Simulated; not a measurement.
# Na on the Al site in AlN: how the atoms around it move

Na on the Al site in AlN, a crystal with space group P6₃mc: neutral, in a supercell of 72 atoms whose total spin moment was set to 2 μB. The atoms were relaxed with r²SCAN.

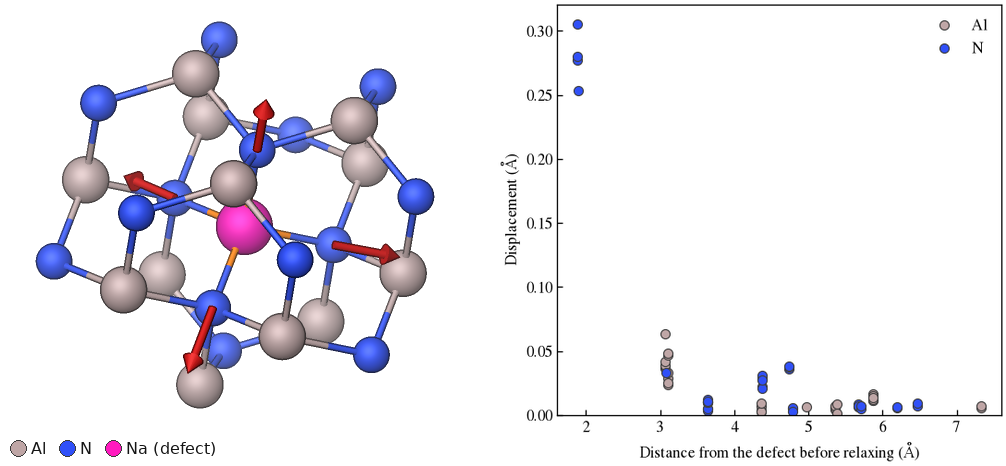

Left: the surroundings of the defect before relaxing, with arrows 5 times as long as the displacements. Right: how far each other atom moves.

The nearest neighbours of the Na atom are four N. Their distance from it grows from 1.89 to 2.17 Å on average. The largest displacement of another atom is 0.31 Å; beyond 4.7 Å, half the shortest distance between a defect and its periodic image, no atom moves by more than 0.04 Å.

The run (relaxation of atoms, r2SCAN, spin-polarised, NaAl35N36, 72 atoms, k-mesh 1×1×1, cutoff 500 eV) took 5.2 min on 4 threads of Arm Neoverse V1, shared host.
